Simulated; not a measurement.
**CH₆AlBO: single points with varied inputs**

Aim: run CH₆AlBO under a spread of inputs, and see what each costs and gives.

The runs use an electronic-structure code, Gaussian basis; the settings change from run to run.

## Step 1: The relaxed structure

The structure was relaxed beforehand with PBE0-D4 in a triple-zeta def2 set.

10 atoms, charge 0, spin multiplicity 1.

Atoms are counted from 1 here; the program's logs count them from 0.

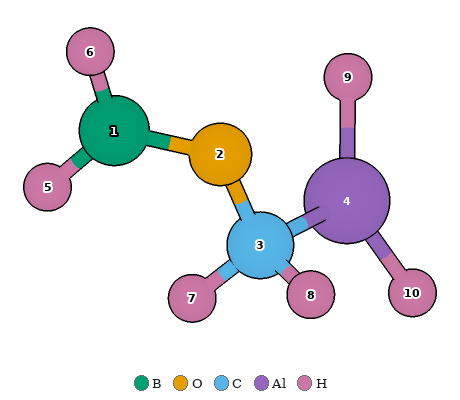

The geometry (boron teal, oxygen amber, carbon blue, aluminium purple, hydrogen pink); atoms are numbered from 1 in the order of the file.

## Step 2: SPW92/def2-TZVPD

This run has finite nuclei, the search for lower states set to full.

The input, in.yaml:

```yaml
crystal:
  periodic: [false, false, false]
  atoms:
    - {symbol: B, position_ang: [-0.976531, 1.676696, -0.316017]}
    - {symbol: O, position_ang: [-0.052459, 1.017821, 0.391012]}
    - {symbol: C, position_ang: [-0.118214, -0.390188, 0.627566]}
    - {symbol: Al, position_ang: [1.340124, -1.385104, -0.266457]}
    - {symbol: H, position_ang: [-1.922520, 1.087330, -0.773985]}
    - {symbol: H, position_ang: [-0.810597, 2.852620, -0.465047]}
    - {symbol: H, position_ang: [-1.099584, -0.780428, 0.319118]}
    - {symbol: H, position_ang: [-0.065654, -0.545122, 1.712335]}
    - {symbol: H, position_ang: [2.260403, -0.668891, -1.338535]}
    - {symbol: H, position_ang: [1.528132, -2.915934, 0.113010]}
basis:
  gaussian: {orbitals: def2-TZVPD, nuclear_model: gaussian}
hamiltonian: {xc: {name: SPW92}}
scf: {lower_state_search: full}
output: {forces: true}
```

Started as:

```bash
dft run in.yaml --threads 2 --pin off --events-out ev --progress --plain --max-ram 4352MiB
```

Output, cut to the lines that bear on the results:

```text
Functional definition: SPW92
  name "SPW92"
  cite "Dirac, Proc. Camb. Phil. Soc. 26, 376 (1930) doi:10.1017/S0305004100016108"
  cite "Slater, Phys. Rev. 81, 385 (1951) doi:10.1103/PhysRev.81.385"
  cite "Perdew & Wang, Phys. Rev. B 45, 13244 (1992) doi:10.1103/PhysRevB.45.13244"
[...]
1093 factors; their error is unknown
[...]
mean field -10394.26334121 eV, -381.9821323049 hartree, gradient 1.0e-5 eV, S^2 0.000000; 0 other end points of the search recorded, 0 dependent functions left out
[...]
reference -10394.26340122 eV, -381.9821345099 hartree; 19, 19 occupied and 192, 192 virtual orbitals, 1093 factors
Total energy: -10394.26340122 eV, -381.9821345099 hartree
Atom 0 at    -0.976531     1.676696    -0.316017 Å, force     0.196450    -0.125372     0.136122 eV/Å
Atom 1 at    -0.052459     1.017821     0.391012 Å, force    -0.108587    -0.172642    -0.048958 eV/Å
Atom 2 at    -0.118214    -0.390188     0.627566 Å, force     0.396284     0.361130    -0.291764 eV/Å
Atom 3 at     1.340124    -1.385104    -0.266457 Å, force    -0.193772     0.114962     0.122288 eV/Å
Atom 4 at    -1.922520     1.087330    -0.773985 Å, force    -0.144726    -0.167888    -0.050841 eV/Å
Atom 5 at    -0.810597     2.852620    -0.465047 Å, force     0.065162     0.196442    -0.000616 eV/Å
Atom 6 at    -1.099584    -0.780428     0.319118 Å, force    -0.313136    -0.114355    -0.134215 eV/Å
Atom 7 at    -0.065654    -0.545122     1.712335 Å, force     0.046780    -0.062076     0.306243 eV/Å
Atom 8 at     2.260403    -0.668891    -1.338535 Å, force     0.056678     0.075612    -0.073179 eV/Å
Atom 9 at     1.528132    -2.915934     0.113010 Å, force    -0.001134    -0.105814     0.034922 eV/Å
Dipole moment:    -0.010150    -0.315428     0.109523 e Å
```

It took 2.8 s on 2 threads of Intel Xeon Platinum 8259CL at 2.50GHz, shared host; peak memory 0.25 GiB.

Largest force 0.610 eV/Å, dipole 1.60 D.

## Step 3: B2PLYP/def2-TZVPD

Changes to in.yaml since step 2:

```diff
@@ -14,5 +14,4 @@
 basis:
-  gaussian: {orbitals: def2-TZVPD, nuclear_model: gaussian}
-hamiltonian: {xc: {name: SPW92}}
-scf: {lower_state_search: full}
+  gaussian: {orbitals: def2-TZVPD}
+hamiltonian: {xc: {name: B2PLYP}}
 output: {forces: true}
```

Launched as before.

Output, cut to the lines that bear on the results:

```text
Functional definition: B2PLYP
  name "B2PLYP"
  cite "Grimme, J. Chem. Phys. 124, 034108 (2006) doi:10.1063/1.2148954"
  cite "Becke, Phys. Rev. A 38, 3098 (1988) doi:10.1103/PhysRevA.38.3098"
  cite "Lee, Yang & Parr, Phys. Rev. B 37, 785 (1988) doi:10.1103/PhysRevB.37.785"
[...]
1443 factors; integrals over basis functions are off by at most 9.4e-4 eV
[...]
mean field -10444.95394896 eV, -383.8449777800 hartree, gradient 1.2e-6 eV, S^2 0.000000; 0 other end points of the search recorded, 0 dependent functions left out
8 core orbitals not correlated: weight in the atoms' cores, before any rotation towards them, 1.000 or more for the frozen orbitals, at most 0.000 for the correlated occupied ones
reference -10444.95415331 eV, -383.8449852899 hartree; 11, 11 occupied and 192, 192 virtual orbitals, 1443 factors
second order -19.24343732 eV of doubles, -0.00000000 eV of singles
[...]
Atom 0 at    -0.976531     1.676696    -0.316017 Å, force    -0.243051     0.232251    -0.188057 eV/Å
Atom 1 at    -0.052459     1.017821     0.391012 Å, force     0.161380     0.235050     0.061308 eV/Å
Atom 2 at    -0.118214    -0.390188     0.627566 Å, force    -0.066028    -0.430073     0.134352 eV/Å
Atom 3 at     1.340124    -1.385104    -0.266457 Å, force     0.124750    -0.087471    -0.073928 eV/Å
Atom 4 at    -1.922520     1.087330    -0.773985 Å, force     0.095004     0.066702     0.042043 eV/Å
Atom 5 at    -0.810597     2.852620    -0.465047 Å, force    -0.028990    -0.120835     0.007233 eV/Å
Atom 6 at    -1.099584    -0.780428     0.319118 Å, force     0.047506     0.029482     0.028324 eV/Å
Atom 7 at    -0.065654    -0.545122     1.712335 Å, force    -0.016285     0.020756    -0.057912 eV/Å
Atom 8 at     2.260403    -0.668891    -1.338535 Å, force    -0.063803    -0.051610     0.073693 eV/Å
Atom 9 at     1.528132    -2.915934     0.113010 Å, force    -0.010483     0.105747    -0.027054 eV/Å
Dipole moment:    -0.024931    -0.309383     0.092798 e Å
```

Wall time 19 s (2 threads of Intel Xeon Platinum 8259CL at 2.50GHz, shared host); peak memory 0.73 GiB.

Largest force 0.455 eV/Å, dipole 1.56 D.

## Step 4: r2SCAN/cc-pVTZ

This run has atoms shaken by 0.03 Å, the search for lower states set to full.

The input, in.yaml:

```yaml
crystal:
  periodic: [false, false, false]
  atoms:
    - {symbol: B, position_ang: [-0.974733, 1.655875, -0.301553]}
    - {symbol: O, position_ang: [-0.075564, 1.035613, 0.376865]}
    - {symbol: C, position_ang: [-0.086181, -0.407687, 0.617047]}
    - {symbol: Al, position_ang: [1.343547, -1.355296, -0.290197]}
    - {symbol: H, position_ang: [-1.916990, 1.077547, -0.758289]}
    - {symbol: H, position_ang: [-0.769247, 2.805239, -0.430478]}
    - {symbol: H, position_ang: [-1.148147, -0.801231, 0.339927]}
    - {symbol: H, position_ang: [0.000546, -0.550076, 1.785444]}
    - {symbol: H, position_ang: [2.259691, -0.682127, -1.326830]}
    - {symbol: H, position_ang: [1.577793, -2.922754, 0.123141]}
basis:
  gaussian: {orbitals: cc-pVTZ}
hamiltonian: {xc: {name: r2SCAN}}
scf: {lower_state_search: full}
output: {forces: true}
```

The command is unchanged.

Output, cut to the lines that bear on the results:

```text
Functional definition: r2SCAN
  name "r2SCAN"
  cite "Furness, Kaplan, Ning, Perdew & Sun, J. Phys. Chem. Lett. 11, 8208 (2020) doi:10.1021/acs.jpclett.0c02405"
  cite "Furness, Kaplan, Ning, Perdew & Sun, J. Phys. Chem. Lett. 11, 9248 (2020) doi:10.1021/acs.jpclett.0c03077"
  parent r2scan
[...]
1176 factors; their error is unknown
[...]
mean field -10453.14703618 eV, -384.1460681819 hartree, gradient 4.0e-5 eV, S^2 0.000000; 0 other end points of the search recorded, 0 dependent functions left out
[...]
reference -10453.14705206 eV, -384.1460687658 hartree; 19, 19 occupied and 189, 189 virtual orbitals, 1176 factors
Total energy: -10453.14705206 eV, -384.1460687658 hartree
Atom 0 at    -0.974733     1.655875    -0.301553 Å, force    -1.675547     1.026963    -1.274905 eV/Å
Atom 1 at    -0.075564     1.035613     0.376865 Å, force     2.140509    -2.059029     1.652242 eV/Å
Atom 2 at    -0.086181    -0.407687     0.617047 Å, force    -1.860773     0.063486     1.699760 eV/Å
Atom 3 at     1.343547    -1.355296    -0.290197 Å, force     0.162160    -1.160594     0.397186 eV/Å
Atom 4 at    -1.916990     1.077547    -0.758289 Å, force    -0.194080    -0.047904    -0.099470 eV/Å
Atom 5 at    -0.769247     2.805239    -0.430478 Å, force    -0.152974     0.619611    -0.187131 eV/Å
Atom 6 at    -1.148147    -0.801231     0.339927 Å, force     1.579099     0.434383     0.474758 eV/Å
Atom 7 at     0.000546    -0.550076     1.785444 Å, force    -0.202092     0.224852    -2.062712 eV/Å
Atom 8 at     2.259691    -0.682127    -1.326830 Å, force     0.343161     0.350066    -0.460432 eV/Å
Atom 9 at     1.577793    -2.922754     0.123141 Å, force    -0.139463     0.548165    -0.139296 eV/Å
Dipole moment:     0.000127    -0.295038     0.099114 e Å
```

Wall time 5.5 s (2 threads of Intel Xeon Platinum 8259CL at 2.50GHz, shared host); peak memory 0.26 GiB.

Largest force 3.399 eV/Å, dipole 1.49 D.

## Step 5: BHLYP/6-31G*

Set apart from the defaults: charge -1, multiplicity 2, the search for lower states set to off.

The input, in.yaml:

```yaml
crystal:
  periodic: [false, false, false]
  atoms:
    - {symbol: B, position_ang: [-0.976531, 1.676696, -0.316017]}
    - {symbol: O, position_ang: [-0.052459, 1.017821, 0.391012]}
    - {symbol: C, position_ang: [-0.118214, -0.390188, 0.627566]}
    - {symbol: Al, position_ang: [1.340124, -1.385104, -0.266457]}
    - {symbol: H, position_ang: [-1.922520, 1.087330, -0.773985]}
    - {symbol: H, position_ang: [-0.810597, 2.852620, -0.465047]}
    - {symbol: H, position_ang: [-1.099584, -0.780428, 0.319118]}
    - {symbol: H, position_ang: [-0.065654, -0.545122, 1.712335]}
    - {symbol: H, position_ang: [2.260403, -0.668891, -1.338535]}
    - {symbol: H, position_ang: [1.528132, -2.915934, 0.113010]}
basis:
  gaussian: {orbitals: "6-31G*"}
total_charge: -1
magnetization: {spin_polarized: true, initial_magnetization: 1}
hamiltonian: {xc: {name: BHLYP}}
scf: {lower_state_search: off}
```

Same command.

Output, cut to the lines that bear on the results:

```text
Functional definition: BHLYP
  name "BHLYP"
  cite "Becke, J. Chem. Phys. 98, 1372 (1993) doi:10.1063/1.464304"
  cite "Becke, Phys. Rev. A 38, 3098 (1988) doi:10.1103/PhysRevA.38.3098"
  cite "Lee, Yang & Parr, Phys. Rev. B 37, 785 (1988) doi:10.1103/PhysRevB.37.785"
[...]
769 factors; integrals over basis functions are off by at most 6.0e-4 eV
[...]
mean field -10452.12891356 eV, -384.1086528659 hartree, gradient 1.4e-6 eV, S^2 0.754070; 0 other end points of the search recorded, 0 dependent functions left out
reference -10452.12910666 eV, -384.1086599623 hartree; 20, 19 occupied and 56, 57 virtual orbitals, 769 factors
Total energy: -10452.12910666 eV, -384.1086599623 hartree
Checks for a lower state left out: stability, starts, cluster_reference, orbital_swaps, neighbouring_geometries, increment
```

Run time: 1.8 s. Hardware: 2 threads of Intel Xeon Platinum 8259CL at 2.50GHz, shared host.

⟨S²⟩ 0.754.

## Step 6: PBE-QIDH/aug-pcseg-2

Options: charge -1, multiplicity 2, a point charge of -1.00 e beside it.

Changes to in.yaml since step 5:

```diff
@@ -14,6 +14,6 @@
 basis:
-  gaussian: {orbitals: "6-31G*"}
+  gaussian: {orbitals: aug-pcseg-2, point_charges: [{charge: -1.00, position_ang: [7.091, -0.593, -0.042]}]}
 total_charge: -1
 magnetization: {spin_polarized: true, initial_magnetization: 1}
-hamiltonian: {xc: {name: BHLYP}}
-scf: {lower_state_search: off}
+hamiltonian: {xc: {name: PBE-QIDH}}
+output: {forces: true}
```

Launched as before.

Output, cut to the lines that bear on the results:

```text
Functional definition: PBE-QIDH
  name "PBE-QIDH"
  cite "Brémond, Sancho-García, Pérez-Jiménez & Adamo, J. Chem. Phys. 141, 031101 (2014) doi:10.1063/1.4890314"
  cite "Perdew, Burke & Ernzerhof, Phys. Rev. Lett. 77, 3865 (1996) doi:10.1103/PhysRevLett.77.3865"
[...]
1986 factors; integrals over basis functions are off by at most 1.2e-3 eV
[...]
a density is far from that of the atoms, so the factors are made again for it
2065 factors; integrals over basis functions are off by at most 1.2e-3 eV
[...]
mean field -10437.86721563 eV, -383.5845451340 hartree, gradient 1.6e-6 eV, S^2 0.750013; 12 other end points of the search recorded, 0 dependent functions left out
8 core orbitals not correlated: weight in the atoms' cores, before any rotation towards them, 1.000 or more for the frozen orbitals, at most 0.000 for the correlated occupied ones
[...]
Atom 0 at    -0.976531     1.676696    -0.316017 Å, force    -0.143246    -0.132351     0.018842 eV/Å
Atom 1 at    -0.052459     1.017821     0.391012 Å, force    -0.029823    -0.034177    -0.006000 eV/Å
Atom 2 at    -0.118214    -0.390188     0.627566 Å, force    -0.145744    -0.003542     0.024635 eV/Å
Atom 3 at     1.340124    -1.385104    -0.266457 Å, force     0.225924     0.100542    -0.138488 eV/Å
Atom 4 at    -1.922520     1.087330    -0.773985 Å, force     0.185037     0.108652     0.064242 eV/Å
Atom 5 at    -0.810597     2.852620    -0.465047 Å, force    -0.031037    -0.124186    -0.000289 eV/Å
Atom 6 at    -1.099584    -0.780428     0.319118 Å, force     0.179437     0.094478     0.101305 eV/Å
Atom 7 at    -0.065654    -0.545122     1.712335 Å, force    -0.062957     0.045209    -0.166098 eV/Å
Atom 8 at     2.260403    -0.668891    -1.338535 Å, force    -0.184898    -0.094721     0.069722 eV/Å
Atom 9 at     1.528132    -2.915934     0.113010 Å, force    -0.064434     0.066867     0.002744 eV/Å
Dipole moment:     3.869419    -2.088526     0.876726 e Å
```

It took 7.6 min on 2 threads of Intel Xeon Platinum 8259CL at 2.50GHz, shared host; peak memory 2.1 GiB.

Largest force 0.283 eV/Å, ⟨S²⟩ 0.750.

[end of part 1 of 2]
